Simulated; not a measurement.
# NaP (P2_12_12_1): V_P (site 2), q = 0, part 2 of 2

Aim: the structure, spin and electronic states of V_P (site 2) in NaP (P2_12_12_1) with charge 0. The model is a cell of 64 host atoms with 1 P taken out.

Plane-wave PAW DFT, PBEsol; relaxation and single points of a defect supercell.

So far: Starting point; Relaxation, PBEsol.

## Step 2: Relaxation, PBEsol (continued)

Level of this step: plane-wave PAW DFT, PBEsol; relaxation of all atoms of a defect supercell.

Relaxation path:

```csv
step,energy less that of the first step (eV),largest force component (eV/Å)
1,0.0000,0.6132
2,-0.3129,0.3177
3,-0.3967,0.0860
4,-0.4104,0.0630
5,-0.4156,0.0157
```

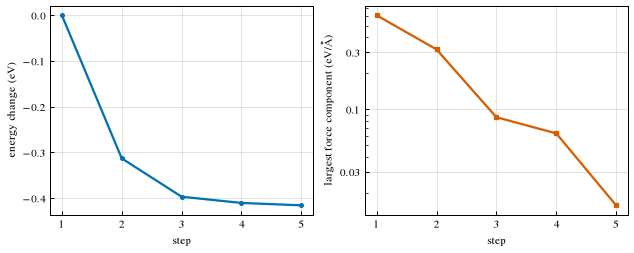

Energy and largest force along the relaxation.

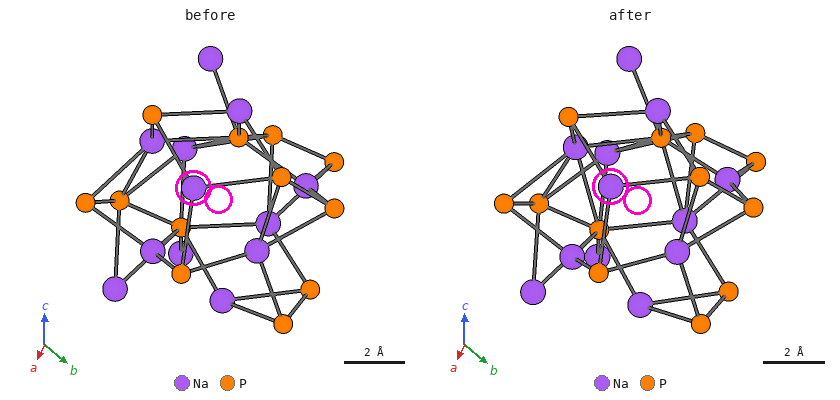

Before and after: the atoms that start within 5 Å of the centre. Na11, which moves most, is ringed if it is among them. A ring with no atom in it marks the empty centre.

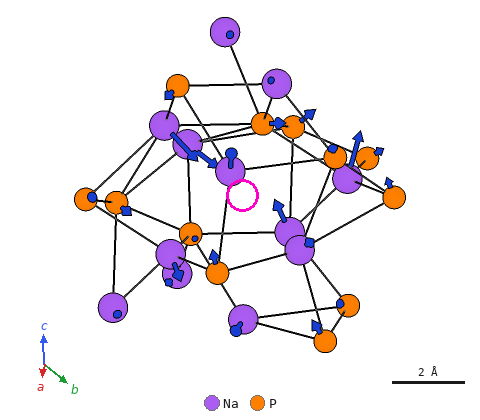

Displacements in the relaxation from the typed sites near the centre, exaggerated, the mean shift taken out; the longest in the cell stands for 0.31 Å. A ring marks the centre wherever it is empty.

The atoms that moved most (Å, from the sites as typed, ahead of the random displacement, the mean shift of all atoms taken out):

```csv
atom,dx,dy,dz,length
Na11,-0.034,0.289,0.115,0.313
Na19,0.123,-0.236,0.119,0.292
Na4,0.149,0.174,-0.112,0.255
Na9,-0.012,-0.190,-0.101,0.216
Na5,0.101,-0.119,0.118,0.196
Na22,-0.026,0.165,-0.083,0.186
Na14,0.036,0.161,0.067,0.178
Na15,0.000,-0.167,-0.042,0.172
```

The largest force component ends at 0.0157 eV/Å, within the tolerance of 0.02 eV/Å. The energy fell by 0.42 eV, counted from the randomly displaced start.

The atoms nearest to the centre after the run:

```csv
atom,distance (Å)
P37,2.200
P34,2.311
Na19,2.685
Na22,2.891
Na3,2.989
Na4,3.079
Na32,3.126
Na5,3.402
```

## Step 3: Single point

This run also reports how far each state near the gap is spread, and the spin density at the nuclei.

The input, q0_M1.point/input.yaml:

```yaml
crystal:
  checkpoint: "../q0_M1.relax.run"
  host: checkpoint
basis:
  ecutwfc: 420
  xc_grid: 2
hamiltonian:
  xc: pbesol
kpoints:
  mp_grid: { grid: [1, 1, 1] }
magnetization:
  spin_polarized: true
  initial_magnetization: 1
  spin_locking: { lock_magnetization: hard }
scf:
  occupations: { method: fixed }
  max_iter: 100
output:
  forces: true
  eigenvalues: true
  charged_corrections:
    epsilon: [10.88, 7.25, 7.2]
    static_epsilon: [16.23, 16.62, 12.17]
    defect_position: [0.46861, 0.48174, 0.33376]
  eigenstates: { localisation: true }
  populations: true
  efg: {}
checkpoint:
  read: "../q0_M1.relax.run"
  write: "../q0_M1.point.run"
  compress: false
  write_wavefunctions: false
  write_every: 100000
```

The run is started by

```bash
$ dft run input.yaml --threads 4 --pin off --max-ram 6594MiB --backend cpu --events-out ev --progress --plain --runs-dir out
```

Numbers of over 12 decimals in the logs are rounded to 6 here.

The log of the run:

```text
[...]
crystal.checkpoint: the structure is that of <dir>, a `relax` run, at its step 5: its result, under pbesol at a charge of 0 e; 63 atoms read, 0 with a starting moment; crystal.structure_sha256 for this input is
[...]
Crystal: 63 atoms, lattice volume = 1350.513 Å³
Basis set: ecut = 420 eV, 26439 PW (Γ), exchange–correlation on 180×180×180 points (8 copies of the dense FFT grid, shifted against one another)
Bands: 285, of which v1, the nominal top of the filled ones, is band 222 counted from 1 (221 counted from 0)
Symmetry: 1 space group operations
[...]
k-points: 1
[...]
Stability of the state it starts from, as read at its close in the collinear treatment: not read negative (Ritz values of 1 − χ₀K, real part plus size of imaginary part, from 1.0 to 1.1, by its mixing steps under no symmetry); [...]
Starting moments: Σ|m| = 1 μB on 63 of 63 sites; this step starts from the density that it was given
[...]
SCF iter   1: F=—  HF=-70192.344919 eV  |F-HF|=—  |Δ(HF+E_count)|=         —  Δρ=3.39e-7 (↑3.20e-7 ↓3.39e-7)  dr2=1.41e-8  dr2_m=4.80e-11  M=1.000 μB ∫|m|=1.136 μB  β_m=0.30  ethr=1.00e-11  ⟨swp⟩=3.5  Hψ=1381  notcnv=0
[...]
SCF iter   2: F=-70192.344919 eV  HF=-70192.344919 eV  |F-HF|=9.75e-10  |Δ(HF+E_count)|=  2.47e-10  Δρ=2.33e-7 (↑2.33e-7 ↓2.33e-7)  dr2=5.46e-9  dr2_m=1.28e-11  M=1.000 μB ∫|m|=1.136 μB  ethr=3.18e-12  ⟨swp⟩=2.0  Hψ=637  notcnv=0
SCF 1 converged in 2 iterations: F = -70192.344919 eV  dr2 = 5.46e-9
[...]
SCF converged after 2 iterations
[...]
Magnetization: 1.0000 μB (222.0000 up, 221.0000 down)
Absolute magnetization: 1.1383 μB (∫|ρ↑−ρ↓|, with the PAW one-centre terms)
[...]
Per-site moments (μB) at R_I (Å): [(0.000112187, 1.194576), (0.00084683, 1.181497), (0.000320121, 1.150055), [... 60 left out ...]
Free energy (F): -70192.344919 eV
[...]
Internal energy: -70192.344919 eV  (E = F + TS)
E sigma→0 (E₀):  -70192.344919 eV
Fermi energy:    5.020877 (↑ 5.020877, ↓ 4.667876) eV
[...]
--- Forces (eV/Å), atoms counted from 1 ---
  atom   1  Na    -0.00128126     0.00194600     0.00402852
  atom   2  Na     0.00359212    -0.00099368    -0.00103404
  atom   3  Na    -0.00399628    -0.00010054     0.00080313
  atom   4  Na    -0.00364293    -0.00162439     0.00475998
  atom   5  Na    -0.00225348    -0.00414615    -0.00431143
  [... 3 atoms left out ...]
  atom   9  Na    -0.00072776     0.00058352    -0.00122439
  [... 9 atoms left out ...]
  atom  19  Na     0.00306835     0.00620693     0.00206911
  [... 2 atoms left out ...]
  atom  22  Na    -0.00314826    -0.00787822     0.00100567
  [... 1 atom left out ...]
  atom  24  Na     0.00244970     0.00334989    -0.00218517
  [... 7 atoms left out ...]
  atom  32  Na    -0.00056388     0.00067579     0.00353782
  [... 1 atom left out ...]
  atom  34  P     -0.00067870     0.01399626    -0.00189530
  [... 2 atoms left out ...]
  atom  37  P      0.00226181    -0.00746732     0.00142609
  [... 26 atoms left out ...]
  max |Σ_I F_I| component: 5.41e-5 eV/Å
--- PAW observables at the nuclei: V_zz in 10²¹ V/m², potentials from the cell's mean, atoms counted from 1 ---
  [... 4 lines on atoms farther from the defect left out ...]
  atom   3  Na V_zz =    -0.863419   η = 0.8260   by run symmetry: allowed
            electrostatic potential = -975.782009 V   contact ρ = 5877.149466 e/Å³   contact ρ_s (e/Å³): all electrons -0.016664, valence -0.016083
  atom   4  Na V_zz =    -1.213050   η = 0.8852   by run symmetry: allowed
[...]
atom   5  Na V_zz =    +1.052947   η = 0.8534   by run symmetry: allowed
[...]
atom   9  Na V_zz =    -0.663868   η = 0.4667   by run symmetry: allowed
[...]
atom  19  Na V_zz =    +0.646890   η = 0.4209   by run symmetry: allowed
[...]
atom  22  Na V_zz =    +0.363551   η = 0.6621   by run symmetry: allowed
[...]
atom  24  Na V_zz =    +0.381159   η = 0.6589   by run symmetry: allowed
[...]
atom  32  Na V_zz =    -0.681980   η = 0.8287   by run symmetry: allowed
[...]
atom  34  P  V_zz =    -6.917755   η = 0.9859   by run symmetry: allowed
[...]
atom  37  P  V_zz =    +6.980437   η = 0.9292   by run symmetry: allowed
[...]
--- Band table (eV) ---
[...]
--- Löwdin populations: 63 sites ---
  site symbol       q [e]    m [muB]
     0     Na      8.3860     0.0009
     1     Na      8.3845     0.0038
     2     Na      8.4183    -0.0006
     3     Na      8.4184    -0.0018
     4     Na      8.3802    -0.0013
  [... 3 atoms left out ...]
     8     Na      8.3855     0.0072
  [... 9 atoms left out ...]
    18     Na      8.3818    -0.0006
  [... 2 atoms left out ...]
    21     Na      8.3857     0.0007
  [... 1 atom left out ...]
    23     Na      8.3797     0.0056
  [... 7 atoms left out ...]
    31     Na      8.3584    -0.0001
  [... 1 atom left out ...]
    33      P      5.8623     0.2666
  [... 2 atoms left out ...]
    36      P      5.8682     0.2571
  [... 26 atoms left out ...]
  spilling = 0.006803 (of n_electrons = 443.000000)
```

Elapsed: 20 s, on 4 threads of Arm Neoverse V2, shared host; peak memory 2.4 GiB.

From eigenstates.tsv, first k-point; energies on the run's zero. The participation number counts the atoms that a state is spread over, of 63; bands count from 0.

```csv
spin,band,energy (eV),occupation,participation,largest share on,share
down,215,4.140,1.00,35.6,P54,0.07
down,216,4.199,1.00,22.3,P60,0.08
down,217,4.235,1.00,31.7,P49,0.08
down,218,4.290,1.00,37.1,P63,0.06
down,219,4.550,1.00,18.0,P37,0.13
down,220,4.668,1.00,39.7,P34,0.08
down,221,5.267,0.00,11.3,P34,0.19
down,222,5.810,0.00,54.6,P62,0.03
down,223,6.212,0.00,36.9,Na32,0.06
down,224,6.280,0.00,50.5,P60,0.04
down,225,6.373,0.00,47.5,Na8,0.04
up,216,4.190,1.00,27.1,P57,0.07
up,217,4.202,1.00,34.2,P49,0.07
up,218,4.254,1.00,36.8,P63,0.06
up,219,4.422,1.00,25.6,P52,0.09
up,220,4.620,1.00,40.5,P34,0.08
up,221,5.021,1.00,13.5,P37,0.16
up,222,5.794,0.00,54.8,P62,0.03
up,223,6.198,0.00,36.4,Na32,0.06
up,224,6.269,0.00,50.4,P60,0.04
up,225,6.365,0.00,48.0,Na8,0.04
up,226,6.474,0.00,41.2,P63,0.05
```

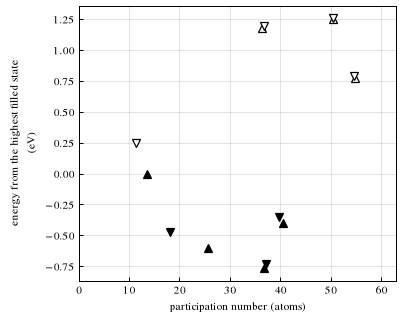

States next to the filling edge at the first k-point: energy against spread. Filled marks are occupied, open marks empty; triangles up and down are the spins.

Under PBEsol at the zone centre alone, the highest filled state is spin up, spread over 13 of 63 atoms, and the lowest empty one, 0.25 eV above it, is spin down, spread over 11 of 63 atoms.

Valence electrons by atom (Löwdin), nearest atoms first, with the excess over far atoms of the same element, which can also hold differences between inequivalent host sites (the log counts sites from 0):

```csv
atom,distance from the centre (Å),electrons,excess
P37,2.20,5.868,0.347
P34,2.31,5.862,0.341
Na19,2.69,8.382,-0.002
Na22,2.89,8.386,0.002
Na3,2.99,8.418,0.034
Na4,3.08,8.418,0.034
Na32,3.13,8.358,-0.026
Na5,3.40,8.380,-0.004
```

The largest moments in the atoms' spheres: P34 0.10, P37 0.10, P53 0.04, P52 0.04, P50 0.01, P35 0.01 μB.

Isotropic hyperfine couplings from the contact spin densities (Fermi contact term with core polarisation, no dipolar part), the largest:

```csv
atom,isotope,distance from the centre (Å),contact spin density (e/Å³),A (MHz)
P34,31P,2.31,0.391,104.9
P37,31P,2.20,0.234,62.7
P50,31P,5.92,0.161,43.1
P36,31P,5.60,0.127,34.2
P56,31P,5.60,0.0967,26.0
P49,31P,5.52,-0.0681,-18.3
Na9,23Na,3.66,0.1000,17.5
P38,31P,4.72,0.0641,17.2
P41,31P,6.99,0.0567,15.2
P40,31P,6.16,0.0479,12.8
```

## Step 4: Summary of results

| Quantity | Value |
| --- | --- |
| charge | 0 |
| total moment | 1.00 μB, locked in the input |
| energy gained in the first finished relaxation of this state as set up | 0.42 eV, from the randomly displaced start |
| largest displacement from the ideal sites | 0.31 Å |
| atoms nearest to the centre | P 2.20, P 2.31, Na 2.69, Na 2.89, Na 2.99, Na 3.08, Na 3.13 Å |
| highest filled state at the first k-point | spin up, spread over 13 of 63 atoms |
| lowest empty state at the first k-point | 0.25 eV above it, spin down, spread over 11 of 63 atoms |
| largest contact hyperfine coupling | 105 MHz (31P, P34) |

**Reading.** At charge 0 the cell relaxes by 0.42 eV from its start (a figure that depends in part on that start) in its first finished relaxation; after the last one (PBEsol) atoms stand up to 0.31 Å from the ideal sites; at the first k-point the highest filled state is spread over 13 of 63 atoms and the lowest empty one lies 0.25 eV above it. The energy fell by 0.416 eV from the randomly displaced start; against the sites as typed, Na11 ends farthest off, by 0.31 Å, once the mean shift is taken out. Keep in mind: sampling at the zone centre alone can move energies of charged and open-shell states by tenths of an eV or more in cells of this size; PBEsol makes the gap too small and tends to spread out bound carriers.

[Logs are printed without paths, hosts, clocks, repeated set-up lines and the standing remarks that a program may print on its own settings, such as how far it seeks lower states.]

[Hosts, paths, dates, database ids (printed as entryN), source tags and the programs' standing remarks are cut or masked in the printed files.]

[A defect's name tells the site on which it was built; relaxed atoms can leave that site.]

[For some hosts the program warned that the k-mesh of the response run may be too coarse for force constants and the static dielectric constant; such warnings are not shown here.]
